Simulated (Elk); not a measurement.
# K₂S: which peaks come from the k-mesh?

K₂S in the cubic space group Fm3̄m, a = 7.391 Å. Two runs with PBE in Elk differ in the mesh of k-points alone. The plot shows ε₂, with Lorentzian lines of 0.30 eV full width.

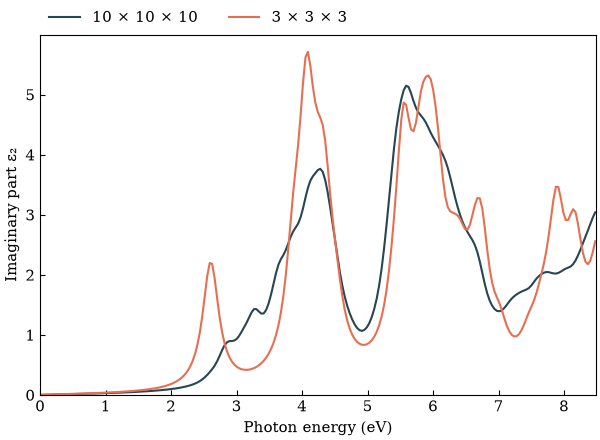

The two curves differ by up to 41 % of the tallest peak. The coarse mesh has peaks at 2.6, 4.1 and 7.9 eV where the fine one gives less than two thirds of the height. With few points each transition shows as a line of its own, so such peaks belong largely to the sampling, not to the crystal. The dielectric constant ε∞ is less sensitive: 3.49 on the coarse mesh and 3.39 on the fine one.

Values given without a source come from calculations.

Measured cost of this study's runs, whether or not they are used above (Elk, PBE, LAPW, K2S, 3 atoms), all on 4 threads of Arm Neoverse V2, shared host:

| run | k-mesh | wall time |
| --- | --- | --- |
| SCF | 3×3×3 | 4.3 s |
| independent-particle spectrum | 3×3×3 | 0.22 s |
| SCF | 10×10×10 | 12 s |
| independent-particle spectrum | 10×10×10 | 1.8 s |

Each time is that of one step. Some steps read the files of earlier runs, which need not all be listed here.
